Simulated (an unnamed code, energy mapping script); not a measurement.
# EuO: J from the energies of magnetic orders

How strongly do the moments of EuO couple under PBEsol+U (6 eV)? The plan is to run several orders and fit a Heisenberg model.

Calculated with the unnamed code; PBEsol with U = 6 eV on Eu f, ortho-atomic projectors; plane waves, U on orthogonalised atomic orbitals unless named otherwise, collinear spin, no spin–orbit coupling.

Experimental background.

For EuO (bulk crystal), “Measurements of thermodynamic and transport properties of EuC2: a low-temperature analogue of EuO” (2011, arxiv:1103.0980) quotes earlier work: ordering temperature (Curie temperature, quoted) 69 K [literature value quoted in passing, without reference or sample details].

Most raw output is cut from this account.

### 1. The starting structure

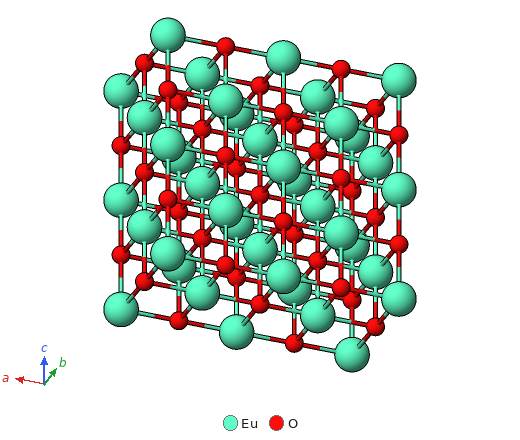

The cell as given, from a free direction (europium green, oxygen red). 2×1×2 cells are drawn. This picture shows the conventional cell, with its axes. Some periodic images of atoms are drawn too.

A Hubbard U penalises fractional filling of the shell. It raises the cost of virtual hops to the neighbours, so couplings that rest on such hops usually weaken.

### 2. Parallel start in cell A (4 atoms)

The parallel order is the zero of energy for this cell and mesh.

The input, input.yaml:

```yaml
crystal:
  lattice:
    - [0.0, -2.57195, -2.57195]
    - [-2.57195, 0.0, -2.57195]
    - [2.57195, 2.57195, -5.1439]
  atoms:
    - { symbol: Eu, position: [0.5, 0.5, 0.5], spin: 7.0 }
    - { symbol: Eu, position: [0.0, 0.0, 0.0], spin: 7.0 }
    - { symbol: O, position: [0.75, 0.75, 0.75] }
    - { symbol: O, position: [0.25, 0.25, 0.25] }
magnetization:
  spin_polarized: true
kpoints:
  mp_grid: { grid: [9, 9, 9] }
hamiltonian:
  xc: pbesol
  hubbard:
    sites:
      - { species: Eu, l: f, u_eff: 6.0 }
      - { site: 0, l: f, u_eff: 6.0, starting_ns: [{ spin: up, occupation_matrix: eu1_major }, { spin: down, occupation_matrix: eu1_minor }] }
      - { site: 1, l: f, u_eff: 6.0, starting_ns: [{ spin: up, occupation_matrix: eu1_major }, { spin: down, occupation_matrix: eu1_minor }] }
    projectors: ortho-atomic
    occupation_matrices:
      eu1_major:
        matrix:
          - [0.987, 0.0, 0.0, 0.0, 0.0, 0.0, 0.0]
          - [0.0, 0.991, 0.0, 0.0, 0.0, 0.003, 0.0]
          - [0.0, 0.0, 0.991, 0.0, 0.0, 0.0, -0.003]
          - [0.0, 0.0, 0.0, 0.993, 0.0, 0.0, 0.0]
          - [0.0, 0.0, 0.0, 0.0, 0.986, 0.0, 0.0]
          - [0.0, 0.003, 0.0, 0.0, 0.0, 0.989, 0.0]
          - [0.0, 0.0, -0.003, 0.0, 0.0, 0.0, 0.989]
      eu1_minor:
        matrix:
          - [0.005, 0.0, 0.0, 0.0, 0.0, 0.0, 0.0]
          - [0.0, 0.003, 0.0, 0.0, 0.0, -0.001, 0.0]
          - [0.0, 0.0, 0.003, 0.0, 0.0, 0.0, 0.001]
          - [0.0, 0.0, 0.0, 0.002, 0.0, 0.0, 0.0]
          - [0.0, 0.0, 0.0, 0.0, 0.001, 0.0, 0.0]
          - [0.0, -0.001, 0.0, 0.0, 0.0, 0.004, 0.0]
          - [0.0, 0.0, 0.001, 0.0, 0.0, 0.0, 0.004]
scf:
  occupations: { method: fermi_dirac, width: 0.05 }
output:
  eigenvalues: true
```

Launch:

```sh
> dft run input.yaml --threads 8 --pin off --max-ram 61440MiB --backend cuda --events-out ev --progress --plain --runs-dir out --max-vram 78GiB
```

It took 3.2 s on 1 × NVIDIA GB200 with 8 threads of Arm Neoverse V2, shared host; peak memory 1.3 GiB.

Spin moment in the sphere by atom:

```
atom  spin moment in the sphere (μB)
 Eu1                            6.76
 Eu2                            6.76
  O3                           -0.09
  O4                           -0.09
```

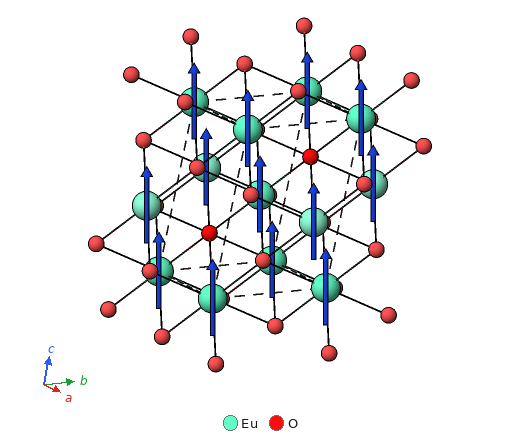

Spin moment in the sphere as arrows, the longest 6.76 μB. Up and down stand for the sign. Arrows give size and sign along the axis of quantisation, drawn up and down the page. Some periodic images of atoms are drawn too.

The run ends ferromagnetic.

### 3. Run 2 (compensated +−; cell A, 4 atoms)

This order reverses 6 of the 12 neighbours at 3.64 Å, 6 of the 6 neighbours at 5.14 Å and 12 of the 24 neighbours at 6.30 Å, counted for an average magnetic atom.

Edit input.yaml of step 2 so:

```diff
@@ -7,3 +7,3 @@
     - { symbol: Eu, position: [0.5, 0.5, 0.5], spin: 7.0 }
-    - { symbol: Eu, position: [0.0, 0.0, 0.0], spin: 7.0 }
+    - { symbol: Eu, position: [0.0, 0.0, 0.0], spin: -7.0 }
     - { symbol: O, position: [0.75, 0.75, 0.75] }
@@ -20,3 +20,3 @@
       - { site: 0, l: f, u_eff: 6.0, starting_ns: [{ spin: up, occupation_matrix: eu1_major }, { spin: down, occupation_matrix: eu1_minor }] }
-      - { site: 1, l: f, u_eff: 6.0, starting_ns: [{ spin: up, occupation_matrix: eu1_major }, { spin: down, occupation_matrix: eu1_minor }] }
+      - { site: 1, l: f, u_eff: 6.0, starting_ns: [{ spin: up, occupation_matrix: eu1_minor }, { spin: down, occupation_matrix: eu1_major }] }
     projectors: ortho-atomic
```

Run time: 2.7 s. Hardware: 1 × NVIDIA GB200 with 8 threads; peak memory 1.3 GiB.

Spin moment in the sphere by atom:

```
atom  spin moment in the sphere (μB)
 Eu1                            6.75
 Eu2                           -6.75
  O3                            0.00
  O4                            0.00
```

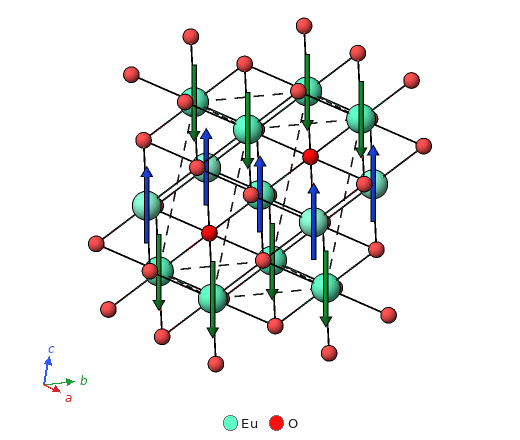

Spin moment in the sphere as arrows, the longest 6.75 μB. Up and down stand for the sign. Arrows give size and sign along the axis of quantisation, drawn up and down the page. The two directions have two colours. Some periodic images of atoms are drawn too.

The run ends antiferromagnetic, 22.63 meV a magnetic atom above the parallel order of its cell.

### 4. Parallel start in cell B (4 atoms)

A new cell needs its own zero of energy.

This run holds the same structure in another cell (c 6.300 → 5.144 Å, α 73.2 → 90.0°, β 73.2 → 90.0°, γ 60.0 → 90.0°).

Edit input.yaml of step 3 so:

```diff
@@ -3,9 +3,9 @@
     - [0.0, -2.57195, -2.57195]
-    - [-2.57195, 0.0, -2.57195]
-    - [2.57195, 2.57195, -5.1439]
+    - [0.0, 2.57195, -2.57195]
+    - [5.1439, 0.0, 0.0]
   atoms:
     - { symbol: Eu, position: [0.5, 0.5, 0.5], spin: 7.0 }
-    - { symbol: Eu, position: [0.0, 0.0, 0.0], spin: -7.0 }
-    - { symbol: O, position: [0.75, 0.75, 0.75] }
-    - { symbol: O, position: [0.25, 0.25, 0.25] }
+    - { symbol: Eu, position: [0.0, 0.0, 0.0], spin: 7.0 }
+    - { symbol: O, position: [0.5, 0.5, 0.0] }
+    - { symbol: O, position: [0.0, 0.0, 0.5] }
 magnetization:
@@ -13,3 +13,3 @@
 kpoints:
-  mp_grid: { grid: [9, 9, 9] }
+  mp_grid: { grid: [8, 8, 6] }
 hamiltonian:
@@ -20,3 +20,3 @@
       - { site: 0, l: f, u_eff: 6.0, starting_ns: [{ spin: up, occupation_matrix: eu1_major }, { spin: down, occupation_matrix: eu1_minor }] }
-      - { site: 1, l: f, u_eff: 6.0, starting_ns: [{ spin: up, occupation_matrix: eu1_minor }, { spin: down, occupation_matrix: eu1_major }] }
+      - { site: 1, l: f, u_eff: 6.0, starting_ns: [{ spin: up, occupation_matrix: eu1_major }, { spin: down, occupation_matrix: eu1_minor }] }
     projectors: ortho-atomic
```

Elapsed: 2.4 s, on 1 × NVIDIA GB200 with 8 threads; peak memory 1.1 GiB; 7.2 s of CPU time.

The run ends ferromagnetic. For each magnetic atom its energy differs from the parallel run of the first cell by 0.24 meV, an error that one common reference would have brought in.

### 5. Run 4 (compensated +−; cell B, 4 atoms)

This order reverses 8 of the 12 neighbours at 3.64 Å, 0 of the 6 neighbours at 5.14 Å and 16 of the 24 neighbours at 6.30 Å, counted for an average magnetic atom.

Edit input.yaml of step 4 so:

```diff
@@ -7,3 +7,3 @@
     - { symbol: Eu, position: [0.5, 0.5, 0.5], spin: 7.0 }
-    - { symbol: Eu, position: [0.0, 0.0, 0.0], spin: 7.0 }
+    - { symbol: Eu, position: [0.0, 0.0, 0.0], spin: -7.0 }
     - { symbol: O, position: [0.5, 0.5, 0.0] }
@@ -20,3 +20,3 @@
       - { site: 0, l: f, u_eff: 6.0, starting_ns: [{ spin: up, occupation_matrix: eu1_major }, { spin: down, occupation_matrix: eu1_minor }] }
-      - { site: 1, l: f, u_eff: 6.0, starting_ns: [{ spin: up, occupation_matrix: eu1_major }, { spin: down, occupation_matrix: eu1_minor }] }
+      - { site: 1, l: f, u_eff: 6.0, starting_ns: [{ spin: up, occupation_matrix: eu1_minor }, { spin: down, occupation_matrix: eu1_major }] }
     projectors: ortho-atomic
```

The job ended after 1.6 s (1 × NVIDIA GB200 with 8 threads; peak memory 1.1 GiB; 4.3 s of CPU time).

The run ends antiferromagnetic, 23.73 meV a magnetic atom above the parallel order of its cell.

### 6. Order 5: parallel, cell C of 6 atoms

The parallel order again, as the reference for this cell.

Edit input.yaml of step 5 so:

```diff
@@ -2,10 +2,12 @@
   lattice:
-    - [0.0, -2.57195, -2.57195]
+    - [0.0, 2.57195, 2.57195]
     - [0.0, 2.57195, -2.57195]
-    - [5.1439, 0.0, 0.0]
+    - [-7.71585, -2.57195, 0.0]
   atoms:
-    - { symbol: Eu, position: [0.5, 0.5, 0.5], spin: 7.0 }
-    - { symbol: Eu, position: [0.0, 0.0, 0.0], spin: -7.0 }
+    - { symbol: Eu, position: [0.0, 0.0, 0.0], spin: 7.0 }
+    - { symbol: Eu, position: [0.333333333, 0.333333333, 0.666666667], spin: 7.0 }
+    - { symbol: Eu, position: [0.666666667, 0.666666667, 0.333333333], spin: 7.0 }
+    - { symbol: O, position: [0.833333333, 0.833333333, 0.666666667] }
+    - { symbol: O, position: [0.166666667, 0.166666667, 0.333333333] }
     - { symbol: O, position: [0.5, 0.5, 0.0] }
-    - { symbol: O, position: [0.0, 0.0, 0.5] }
 magnetization:
@@ -13,3 +15,3 @@
 kpoints:
-  mp_grid: { grid: [8, 8, 6] }
+  mp_grid: { grid: [8, 8, 8] }
 hamiltonian:
@@ -20,3 +22,4 @@
       - { site: 0, l: f, u_eff: 6.0, starting_ns: [{ spin: up, occupation_matrix: eu1_major }, { spin: down, occupation_matrix: eu1_minor }] }
-      - { site: 1, l: f, u_eff: 6.0, starting_ns: [{ spin: up, occupation_matrix: eu1_minor }, { spin: down, occupation_matrix: eu1_major }] }
+      - { site: 1, l: f, u_eff: 6.0, starting_ns: [{ spin: up, occupation_matrix: eu1_major }, { spin: down, occupation_matrix: eu1_minor }] }
+      - { site: 2, l: f, u_eff: 6.0, starting_ns: [{ spin: up, occupation_matrix: eu1_major }, { spin: down, occupation_matrix: eu1_minor }] }
     projectors: ortho-atomic
```

Elapsed: 3.2 s, on 1 × NVIDIA GB200 with 8 threads; peak memory 1.3 GiB.

The run ends ferromagnetic. For each magnetic atom its energy differs from the parallel run of the first cell by 0.06 meV, an error that one common reference would have brought in.

### 7. Order 6: uncompensated ++−, cell C of 6 atoms

This order reverses 5.33 of the 12 neighbours at 3.64 Å, 1.33 of the 6 neighbours at 5.14 Å and 16 of the 24 neighbours at 6.30 Å, counted for an average magnetic atom.

Edit input.yaml of step 6 so:

```diff
@@ -8,3 +8,3 @@
     - { symbol: Eu, position: [0.333333333, 0.333333333, 0.666666667], spin: 7.0 }
-    - { symbol: Eu, position: [0.666666667, 0.666666667, 0.333333333], spin: 7.0 }
+    - { symbol: Eu, position: [0.666666667, 0.666666667, 0.333333333], spin: -7.0 }
     - { symbol: O, position: [0.833333333, 0.833333333, 0.666666667] }
@@ -23,3 +23,3 @@
       - { site: 1, l: f, u_eff: 6.0, starting_ns: [{ spin: up, occupation_matrix: eu1_major }, { spin: down, occupation_matrix: eu1_minor }] }
-      - { site: 2, l: f, u_eff: 6.0, starting_ns: [{ spin: up, occupation_matrix: eu1_major }, { spin: down, occupation_matrix: eu1_minor }] }
+      - { site: 2, l: f, u_eff: 6.0, starting_ns: [{ spin: up, occupation_matrix: eu1_minor }, { spin: down, occupation_matrix: eu1_major }] }
     projectors: ortho-atomic
```

Wall time 2.9 s (1 × NVIDIA GB200 with 8 threads); peak memory 1.3 GiB.

The run ends ferrimagnetic, 17.06 meV a magnetic atom above the parallel order of its cell.

### 8. Run 7 (parallel; cell D, 6 atoms)

This run holds the same structure in another cell (b 3.637 → 5.144 Å, c 8.133 → 6.300 Å, α 102.9 → 114.1°, β 102.9 → 106.8°).

Edit input.yaml of step 7 so:

```diff
@@ -2,12 +2,12 @@
   lattice:
-    - [0.0, 2.57195, 2.57195]
-    - [0.0, 2.57195, -2.57195]
-    - [-7.71585, -2.57195, 0.0]
+    - [0.0, -2.57195, -2.57195]
+    - [-5.1439, 0.0, 0.0]
+    - [2.57195, 5.1439, -2.57195]
   atoms:
+    - { symbol: Eu, position: [0.666666667, 0.666666667, 0.333333333], spin: 7.0 }
+    - { symbol: Eu, position: [0.333333333, 0.333333333, 0.666666667], spin: 7.0 }
     - { symbol: Eu, position: [0.0, 0.0, 0.0], spin: 7.0 }
-    - { symbol: Eu, position: [0.333333333, 0.333333333, 0.666666667], spin: 7.0 }
-    - { symbol: Eu, position: [0.666666667, 0.666666667, 0.333333333], spin: -7.0 }
-    - { symbol: O, position: [0.833333333, 0.833333333, 0.666666667] }
-    - { symbol: O, position: [0.166666667, 0.166666667, 0.333333333] }
-    - { symbol: O, position: [0.5, 0.5, 0.0] }
+    - { symbol: O, position: [0.666666667, 0.166666667, 0.333333333] }
+    - { symbol: O, position: [0.333333333, 0.833333333, 0.666666667] }
+    - { symbol: O, position: [0.0, 0.5, 0.0] }
 magnetization:
@@ -23,3 +23,3 @@
       - { site: 1, l: f, u_eff: 6.0, starting_ns: [{ spin: up, occupation_matrix: eu1_major }, { spin: down, occupation_matrix: eu1_minor }] }
-      - { site: 2, l: f, u_eff: 6.0, starting_ns: [{ spin: up, occupation_matrix: eu1_minor }, { spin: down, occupation_matrix: eu1_major }] }
+      - { site: 2, l: f, u_eff: 6.0, starting_ns: [{ spin: up, occupation_matrix: eu1_major }, { spin: down, occupation_matrix: eu1_minor }] }
     projectors: ortho-atomic
```

The job ended after 4.4 s (1 × NVIDIA GB200 with 8 threads; peak memory 1.5 GiB; 18 s of CPU time).

The run ends ferromagnetic. For each magnetic atom its energy differs from the parallel run of the first cell by -0.04 meV, an error that one common reference would have brought in.

### 9. Uncompensated ++− start in cell D (6 atoms)

This order reverses 6.67 of the 12 neighbours at 3.64 Å, 2.67 of the 6 neighbours at 5.14 Å and 8 of the 24 neighbours at 6.30 Å, counted for an average magnetic atom.

Edit input.yaml of step 8 so:

```diff
@@ -8,3 +8,3 @@
     - { symbol: Eu, position: [0.333333333, 0.333333333, 0.666666667], spin: 7.0 }
-    - { symbol: Eu, position: [0.0, 0.0, 0.0], spin: 7.0 }
+    - { symbol: Eu, position: [0.0, 0.0, 0.0], spin: -7.0 }
     - { symbol: O, position: [0.666666667, 0.166666667, 0.333333333] }
@@ -23,3 +23,3 @@
       - { site: 1, l: f, u_eff: 6.0, starting_ns: [{ spin: up, occupation_matrix: eu1_major }, { spin: down, occupation_matrix: eu1_minor }] }
-      - { site: 2, l: f, u_eff: 6.0, starting_ns: [{ spin: up, occupation_matrix: eu1_major }, { spin: down, occupation_matrix: eu1_minor }] }
+      - { site: 2, l: f, u_eff: 6.0, starting_ns: [{ spin: up, occupation_matrix: eu1_minor }, { spin: down, occupation_matrix: eu1_major }] }
     projectors: ortho-atomic
```

It took 3.6 s on 1 × NVIDIA GB200 with 8 threads; peak memory 1.5 GiB.

The run ends ferrimagnetic, 22.06 meV a magnetic atom above the parallel order of its cell.

### 10. Order 9: parallel, cell E of 6 atoms

This run holds the same structure in another cell (b 5.144 → 3.637 Å, c 6.300 → 8.909 Å, α 114.1 → 90.0°, β 106.8 → 90.0°, γ 90.0 → 120.0°).

The input, input.yaml:

```yaml
crystal:
  lattice:
    - [0.0, 2.57195, 2.57195]
    - [-2.57195, 0.0, -2.57195]
    - [-5.1439, -5.1439, 5.1439]
  atoms:
    - { symbol: Eu, position: [0.0, 0.0, 0.0], spin: 7.0 }
    - { symbol: Eu, position: [0.333333333, 0.666666667, 0.666666667], spin: 7.0 }
    - { symbol: Eu, position: [0.666666667, 0.333333333, 0.333333333], spin: 7.0 }
    - { symbol: O, position: [0.666666667, 0.333333333, 0.833333333] }
    - { symbol: O, position: [0.0, 0.0, 0.5] }
    - { symbol: O, position: [0.333333333, 0.666666667, 0.166666667] }
magnetization:
  spin_polarized: true
kpoints:
  mp_grid: { grid: [9, 9, 3] }
hamiltonian:
  xc: pbesol
  hubbard:
    sites:
      - { species: Eu, l: f, u_eff: 6.0 }
      - { site: 0, l: f, u_eff: 6.0, starting_ns: [{ spin: up, occupation_matrix: eu1_major }, { spin: down, occupation_matrix: eu1_minor }] }
      - { site: 1, l: f, u_eff: 6.0, starting_ns: [{ spin: up, occupation_matrix: eu1_major }, { spin: down, occupation_matrix: eu1_minor }] }
      - { site: 2, l: f, u_eff: 6.0, starting_ns: [{ spin: up, occupation_matrix: eu1_major }, { spin: down, occupation_matrix: eu1_minor }] }
    projectors: ortho-atomic
    occupation_matrices:
      eu1_major:
        matrix:
          - [0.987, 0.0, 0.0, 0.0, 0.0, 0.0, 0.0]
          - [0.0, 0.991, 0.0, 0.0, 0.0, 0.003, 0.0]
          - [0.0, 0.0, 0.991, 0.0, 0.0, 0.0, -0.003]
          - [0.0, 0.0, 0.0, 0.993, 0.0, 0.0, 0.0]
          - [0.0, 0.0, 0.0, 0.0, 0.986, 0.0, 0.0]
          - [0.0, 0.003, 0.0, 0.0, 0.0, 0.989, 0.0]
          - [0.0, 0.0, -0.003, 0.0, 0.0, 0.0, 0.989]
      eu1_minor:
        matrix:
          - [0.005, 0.0, 0.0, 0.0, 0.0, 0.0, 0.0]
          - [0.0, 0.003, 0.0, 0.0, 0.0, -0.001, 0.0]
          - [0.0, 0.0, 0.003, 0.0, 0.0, 0.0, 0.001]
          - [0.0, 0.0, 0.0, 0.002, 0.0, 0.0, 0.0]
          - [0.0, 0.0, 0.0, 0.0, 0.001, 0.0, 0.0]
          - [0.0, -0.001, 0.0, 0.0, 0.0, 0.004, 0.0]
          - [0.0, 0.0, 0.001, 0.0, 0.0, 0.0, 0.004]
scf:
  occupations: { method: fermi_dirac, width: 0.05 }
output:
  eigenvalues: true
```

Run time: 2.2 s. Hardware: 1 × NVIDIA GB200 with 8 threads; peak memory 1.2 GiB; 6.8 s of CPU time.

The run ends ferromagnetic. For each magnetic atom its energy differs from the parallel run of the first cell by -0.08 meV, an error that one common reference would have brought in.

### 11. Run 10 (uncompensated ++−; cell E, 6 atoms)

This order reverses 4 of the 12 neighbours at 3.64 Å, 4 of the 6 neighbours at 5.14 Å and 12 of the 24 neighbours at 6.30 Å, counted for an average magnetic atom.

Edit input.yaml of step 10 so:

```diff
@@ -8,3 +8,3 @@
     - { symbol: Eu, position: [0.333333333, 0.666666667, 0.666666667], spin: 7.0 }
-    - { symbol: Eu, position: [0.666666667, 0.333333333, 0.333333333], spin: 7.0 }
+    - { symbol: Eu, position: [0.666666667, 0.333333333, 0.333333333], spin: -7.0 }
     - { symbol: O, position: [0.666666667, 0.333333333, 0.833333333] }
@@ -23,3 +23,3 @@
       - { site: 1, l: f, u_eff: 6.0, starting_ns: [{ spin: up, occupation_matrix: eu1_major }, { spin: down, occupation_matrix: eu1_minor }] }
-      - { site: 2, l: f, u_eff: 6.0, starting_ns: [{ spin: up, occupation_matrix: eu1_major }, { spin: down, occupation_matrix: eu1_minor }] }
+      - { site: 2, l: f, u_eff: 6.0, starting_ns: [{ spin: up, occupation_matrix: eu1_minor }, { spin: down, occupation_matrix: eu1_major }] }
     projectors: ortho-atomic
```

It took 1.9 s on 1 × NVIDIA GB200 with 8 threads; peak memory 1.2 GiB.

The run ends ferrimagnetic, 15.54 meV a magnetic atom above the parallel order of its cell.

(Part 1 of 2 ends here.)

[Logs and program files are shortened in this print: banners, set-up blocks, solver, clock and traceback lines can be left out without a mark of their own.]

[Logs are printed without paths, hosts, clocks, repeated set-up lines and the standing remarks that a program may print on its own settings, such as how far it seeks lower states.]

[Hosts, paths, dates, database ids (printed as entryN), source tags and the programs' standing remarks are cut or masked in the printed files.]

[Where a cell is said to come from a database of computed structures, the database is the Materials Project.]
